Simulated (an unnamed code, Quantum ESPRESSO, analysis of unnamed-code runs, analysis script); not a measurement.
## Where H_i puts its levels in Be3N2 (P6_3/mmc) (Quantum ESPRESSO)

Aim: transition levels and formation energies of H_i in Be3N2 (P6_3/mmc), from a cell of 120 host atoms with 1 H put in.

Program: Quantum ESPRESSO 7.5. Level of theory: Quantum ESPRESSO plane-wave DFT, PBEsol, GBRV 1.5 PBEsol potentials. Results are calculated unless marked as measured.

## Step 1: Starting point

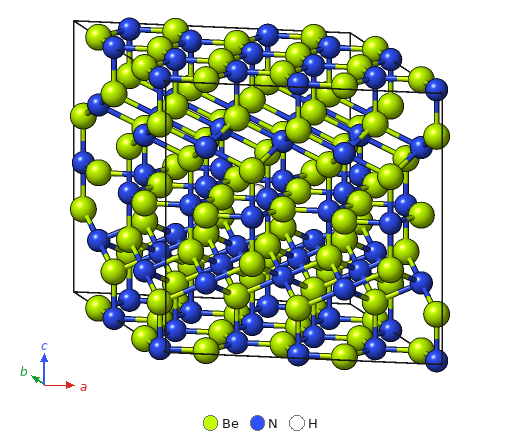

The cell as given, slightly off an axis (beryllium green, nitrogen blue, hydrogen white). Some periodic images of atoms are drawn too.

The cell holds 121 atoms: 72 Be, 48 N and 1 H. Cell: a = 9.834 Å, b = 9.834 Å, c = 9.713 Å, α = 90.0°, β = 90.0°, γ = 120.0°. It derives from Be3N2 (space group P6_3/mmc). Nearest the centre at fractional (0.500, 0.771, 0.750): H121 at 0.00 Å, N118 at 1.03 Å, Be107 at 1.43 Å, Be48 at 1.43 Å, Be97 at 1.96 Å, Be94 at 1.96 Å, N60 at 2.01 Å, N89 at 2.01 Å.

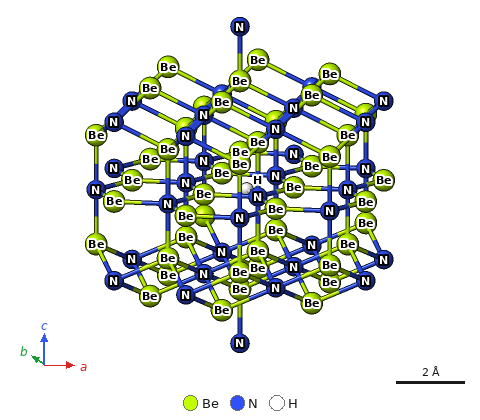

The atoms within 5 Å of the centre.

Known beforehand: the electronic dielectric constant, (4.54, 4.54, 5.47) along x, y and z, and the static one, (11.73, 11.73, 35.52) along x, y and z, from a response run on this crystal (DFPT, PBEsol, ph.x of Quantum ESPRESSO) at that run's own cell.

The cell's shortest repeat is 9.7 Å.

## Step 2: Quantum ESPRESSO: the charge states

Each charge needs its own total energy at its own relaxed structure. Quantum ESPRESSO starts from the structures that the unnamed code relaxed in the same cell. A uniform background keeps charged cells neutral.

Method: Quantum ESPRESSO plane-wave DFT, PBEsol, GBRV 1.5 PBEsol potentials. One state in full; the table below says how the others differ.

File pw.in:

```
&CONTROL
  calculation = 'relax'
  prefix = 'pwscf'
  outdir = './tmp'
  pseudo_dir = './pseudo'
  tprnfor = .true.
  disk_io = 'low'
  nstep = 70
  forc_conv_thr = 0.00078
  etot_conv_thr = 0.0001
/
&SYSTEM
  ibrav = 0
  nat = 121
  ntyp = 3
  ecutwfc = 40
  ecutrho = 324
  nbnd = 269
  occupations = 'fixed'
  tot_charge = -1
  nosym = .true.
/
&ELECTRONS
  conv_thr = 1d-07
  electron_maxstep = 100
  mixing_beta = 0.5
/
&IONS
  ion_dynamics = 'bfgs'
/
ATOMIC_SPECIES
Be     9.0122 be_pbesol_v1.4.uspp.F.UPF
N     14.0070 n_pbesol_v1.2.uspp.F.UPF
H      1.0080 h_pbesol_v1.4.uspp.F.UPF
CELL_PARAMETERS angstrom
   8.5162338972    4.9168499798    0.0000000000
  -8.5162338972    4.9168499798    0.0000000000
   0.0000000000    0.0000000000    9.7126053568
ATOMIC_POSITIONS crystal
Be    -0.0000008488    0.3330342372    0.0770946117
Be     0.1667458863    0.1661797282    0.0772491393
[... 36 atom lines left out ...]
Be     0.3643992780    0.8330236217    0.9116179372
[... 8 atom lines left out ...]
Be     0.3328859347    0.6658043961    0.7237669965
[... 11 atom lines left out ...]
N      0.3303812285    0.8329285402    0.7424708597
[... 7 atom lines left out ...]
Be     0.6363631666   -0.0306520549    0.9115942325
[... 7 atom lines left out ...]
Be     0.5000464708    0.0001176185    0.7236845832
[... 12 atom lines left out ...]
N      0.6697150251    0.0026438460    0.7423091626
[... 4 atom lines left out ...]
Be     0.4999562855    0.6588206828    0.5741201115
[... 2 atom lines left out ...]
Be     0.5000437035    0.6970393199    0.9116613132
[... 8 atom lines left out ...]
Be     0.4999655352    0.5000019079    0.7649954964
Be     0.6671523470    0.8329655243    0.7236819412
[... 10 atom lines left out ...]
N      0.5000014162    0.6632736432    0.7424156741
[... 2 atom lines left out ...]
H      0.5003143264    0.8330975279    0.8683917136
K_POINTS crystal
1
0.25 0.25 0.25 1.0
```

File pp_potential.in:

```
&INPUTPP
  prefix = 'pwscf'
  outdir = './tmp'
  filplot = 'potential.dat'
  plot_num = 11
/
&PLOT
  nfile = 1
  filepp(1) = 'potential.dat'
  iflag = 3
  output_format = 6
  fileout = 'potential.cube'
/
```

On the command line:

```sh
OMP_NUM_THREADS=1 mpirun -n 4 pw.x -in pw.in > pw.out
OMP_NUM_THREADS=1 mpirun -n 4 pp.x -in pp_potential.in > pp_potential.out
```

Output:

```text
[shortened: banners, details of potentials and solvers, and blank lines are left out]
     one sub-group per band group will be used
     scalapack distributed-memory algorithm (size of sub-group:  2*  2 procs)
     bravais-lattice index     =            0
     lattice parameter (alat)  =      18.5830  a.u.
     unit-cell volume          =    5489.0461 (a.u.)^3
     number of atoms/cell      =          121
     number of atomic types    =            3
     number of electrons       =       530.00
     number of Kohn-Sham states=          269
     kinetic-energy cutoff     =      40.0000  Ry
     charge density cutoff     =     324.0000  Ry
     scf convergence threshold =      1.0E-07
     mixing beta               =       0.5000
     number of iterations used =            8  plain     mixing
     energy convergence thresh.=      1.0E-04
     force convergence thresh. =      7.8E-04
     Exchange-correlation= SLA  PW   PSX  PSC
                           (   1   4  10   8   0   0   0)
     nstep                     =           70
     crystal axes: (cart. coord. in units of alat)
               a(1) = (   0.866025   0.500000   0.000000 )
               a(2) = (  -0.866025   0.500000   0.000000 )
               a(3) = (   0.000000   0.000000   0.987686 )
     PseudoPot. # 1 for Be read from file:
     be_pbesol_v1.4.uspp.F.UPF
     Pseudo is Ultrasoft, Zval =  4.0
[...]
PseudoPot. # 2 for N  read from file:
     n_pbesol_v1.2.uspp.F.UPF
     Pseudo is Ultrasoft + core correction, Zval =  5.0
     PseudoPot. # 3 for H  read from file:
     h_pbesol_v1.4.uspp.F.UPF
     Pseudo is Ultrasoft, Zval =  1.0
     atomic species   valence    mass     pseudopotential
[...]
k = 0.0000 0.5000 0.2531 ( 23448 PWs)   bands (ev):
   -89.3149 -89.2635 -89.2631 -89.2621 -89.2620 -89.2616 -89.2613 -89.2488
[...]
highest occupied, lowest unoccupied level (ev):     8.7537   12.6821
!    total energy              =   -2997.68001662 Ry
     estimated scf accuracy    <          8.0E-09 Ry
[...]
convergence has been achieved in  11 iterations
     Forces acting on atoms (cartesian axes, Ry/au):
     atom    1 type  1   force =     0.00001487    0.00024911   -0.00030159
[...]
Total force =     0.004275     Total SCF correction =     0.000220
[...]
number of scf cycles    =   1
     number of bfgs steps    =   0
     energy             new  =   -2997.6800166239 Ry
     new trust radius        =       0.0015059053 bohr
[...]
ATOMIC_POSITIONS (crystal)
Be               0.0000130187        0.3330471804        0.0770781799
[...]
Self-consistent Calculation
[...]
k = 0.0000 0.5000 0.2531 ( 23448 PWs)   bands (ev):
   -89.3116 -89.2627 -89.2625 -89.2615 -89.2614 -89.2611 -89.2610 -89.2491
[...]
highest occupied, lowest unoccupied level (ev):     8.7699   12.6825
!    total energy              =   -2997.68003869 Ry
[...]
convergence has been achieved in   6 iterations
     Forces acting on atoms (cartesian axes, Ry/au):
     atom    1 type  1   force =     0.00001131    0.00009508    0.00005474
[...]
Total force =     0.001681     Total SCF correction =     0.000042
[...]
bfgs converged in   3 scf cycles and   2 bfgs steps
[...]
End of BFGS Geometry Optimization
     Final energy             =   -2997.6800386904 Ry
[...]
ATOMIC_POSITIONS (crystal)
Be               0.0000381175        0.3330698441        0.0770619214
[...]
JOB DONE.
```

Run time: 3.8 min. Hardware: 4 MPI ranks of Intel Xeon Platinum 8488C (Sapphire Rapids), shared host; peak memory 2.6 GiB; 15 min of CPU time.

The runs, on 4 MPI ranks of Intel Xeon Platinum 8488C (Sapphire Rapids), shared host:

```
charge  moment held (μB)                k-points   occupations    outcome  force calls  largest force component (eV/Å)     time
    −1           no spin  one point at (¼, ¼, ¼)         fixed  converged            3                           0.011  3.8 min
    +1           no spin  one point at (¼, ¼, ¼)  0.01 eV wide  converged            7                           0.013  8.7 min
     0                 1  one point at (¼, ¼, ¼)         fixed  converged            1                           0.016  4.4 min
```

## Step 3: Corrections and levels

A charged cell interacts with its periodic copies and the background. The energy of a point charge, screened by the host's static dielectric constant, removes the leading part. The potential at far atoms (Gaussian weight of 0.7 Å), less the host's and less the model's, gives a shift, which enters times the charge.

The host is the defect-free supercell at the same k-points; band edges come from the unit cell, dense mesh. Chemical potentials: Be (hcp), H (H2 molecule) and N (N2 molecule), in the same program.

Quantum ESPRESSO, by state, in eV:

```
charge  moment (μB)  energy over the host, electrons at the valence top  point-charge term  shift at far sites  its spread  correction
    −1            0                                             -11.258              0.119               0.031       0.053       0.088
    +1            0                                             -15.918              0.119               0.028       0.071       0.147
     0            1                                             -12.408              0.000               0.024       0.029       0.000
```

Potentials at atomic sites for charge −1, some of the atoms:

```
 atom  distance from the model charge, at the starting site (Å)  potential less the host's (eV)  point-charge model (eV)
 N118                                                     1.065                           0.058                    0.425
 Be39                                                     2.330                           0.273                    0.132
  N51                                                     2.962                          -0.126                    0.119
  N79                                                     3.438                          -0.126                    0.037
  N30                                                     3.772                           0.037                   -0.038
 Be95                                                     4.109                           0.086                   -0.040
 Be32                                                     4.306                           0.071                   -0.011
  N28                                                     4.494                           0.035                   -0.055
 Be12                                                     4.660                          -0.016                   -0.032
 N115                                                     4.861                           0.053                    0.102
Be104                                                     4.925                          -0.001                    0.062
  N57                                                     5.386                           0.041                    0.011
  Be1                                                     5.626                           0.024                   -0.059
 Be44                                                     5.995                          -0.019                   -0.043
 Be13                                                     6.430                          -0.032                   -0.059
```

Levels between the charges obtained, the lowest state of each, in eV from the valence top:

```
 level  corrected  uncorrected
(+1/0)      3.363        3.510
(0/−1)      1.238        1.150
```

Limit set by the element alone; other compounds of these elements are not counted. Chemical potentials from the elements' reference states: Be 0.00 eV, N -2.88 eV, H 0.00 eV. Formation energies (Be-rich), with the Fermi level at the valence top and at the conduction bottom (gap 3.24 eV):

```
charge  at valence top (eV)  at conduction bottom (eV)  correction included (eV)
    +1                -0.18                       3.06                      0.15
     0                 3.18                       3.18                      0.00
    −1                 4.42                       1.18                      0.09
```

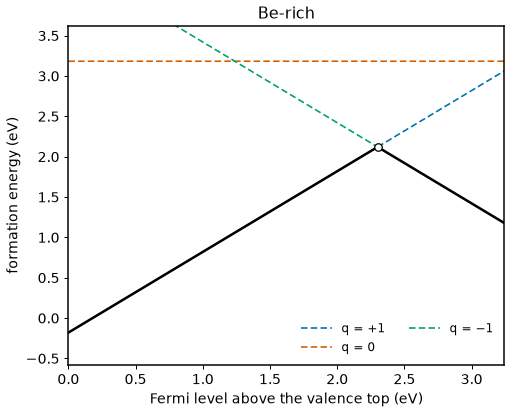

Formation energy against Fermi level; the thick line follows the lowest charge state and circles mark the transition levels.

Limit set by the element alone; other compounds of these elements are not counted. Chemical potentials from the elements' reference states: N 0.00 eV, Be -1.92 eV, H 0.00 eV. Formation energies (N-rich), with the Fermi level at the valence top and at the conduction bottom (gap 3.24 eV):

```
charge  at valence top (eV)  at conduction bottom (eV)  correction included (eV)
    +1                -0.18                       3.06                      0.15
     0                 3.18                       3.18                      0.00
    −1                 4.42                       1.18                      0.09
```

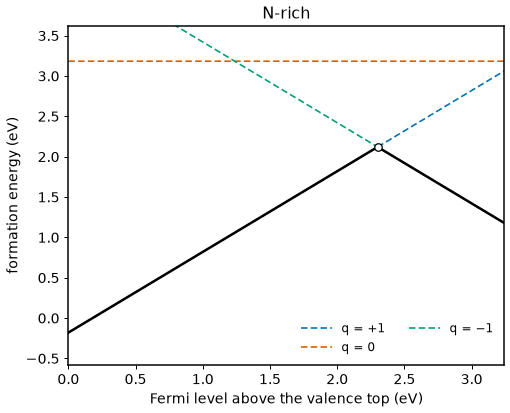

Formation energy against Fermi level; the thick line follows the lowest charge state and circles mark the transition levels.

## Step 4: Outcome

```json
{
  "gap of the host": "3.24 eV",
  "level (plus 1/minus 1)": "2.30 eV above the valence top",
  "formation energy at charge plus 1, Fermi level at the valence top, the exchanged atoms from their elements": "-0.18 eV"
}
```

**Reading.** With Quantum ESPRESSO, H_i has (+1/−1) at 2.30 eV above the valence top, in a gap of 3.24 eV (charges −1 to +1 were run). The largest correction, 0.147 eV at charge +1, is 0.119 eV from the point charge and 0.028 eV from the shift. Of the steps between neighbouring charges, (+1/0) (3.36 eV) lies outside the gap. Where such a step puts a carrier into a host band, it costs more at these k-points than at the band edge (no band-filling term is applied), and its value means little; where the carrier stays bound, the too small gap or a large relaxation puts the step outside. The step into charge 0 lies higher than the step out of it, so by these energies that charge is never the lowest (negative-U order). The largest move off an ideal site is 1.0 Å at charge +1 and 1.3 Å at −1; each charge was relaxed from one start, so a lower structure may have been missed. The added atom ends up to 1.3 Å from its starting site, where the model charge stands; other sites weren't tried, so a charge may sit in a place that isn't its lowest. Under Be-rich conditions the lowest formation energy of the charges run is negative for Fermi levels from 0.00 to 0.18 eV. Under N-rich conditions the lowest formation energy of the charges run is negative for Fermi levels from 0.00 to 0.18 eV. The foreign element is taken from its own standard phase; compounds that it forms with the host's elements would lower its chemical potential, for oxides and fluorides by several eV, and raise these energies as much, so the negative values may come from the reference alone. The elemental reference is the H2 molecule, taken at 0 K, with no correction of the binding and no zero-point energy. Keep in mind: one k-point off the zone centre stands for the whole zone; the host was not tested for a distortion of lower energy; PBEsol makes the gap too small and tends to spread out bound carriers.

[Logs are printed without paths, hosts, clocks, repeated set-up lines and the standing remarks that a program may print on its own settings, such as how far it seeks lower states.]

[Hosts, paths, dates, database ids (printed as entryN), source tags and the programs' standing remarks are cut or masked in the printed files.]

[Where a table of states has a column of steps, it counts the stored structures, which are thinned; the runs took as many ionic steps or more.]

[For some hosts the program warned that the k-mesh of the response run may be too coarse for force constants and the static dielectric constant; such warnings are not shown here.]
